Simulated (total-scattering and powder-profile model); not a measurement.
# A simulated diffractometer scan of AlCr₂

AlCr₂, tetragonal, space group I4/mmm (No. 139), a = 2.931 Å and c = 8.626 Å (computed by DFT). The scan is simulated, not measured: kinematic lines for Cu Kα₁ radiation, an instrument's peak width, crystallites of 25 nm, a background and counting noise; each point is the mean of nine steps.

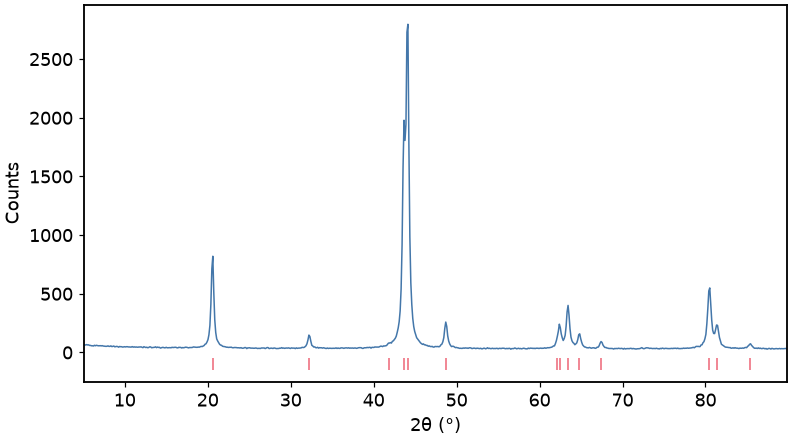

The ticks mark the lines that reach 0.4 % of the strongest; all ten that reach 3 % of the strongest form maxima of their own. The highest peak, at 44.08°, is (103) with d = 2.053 Å.
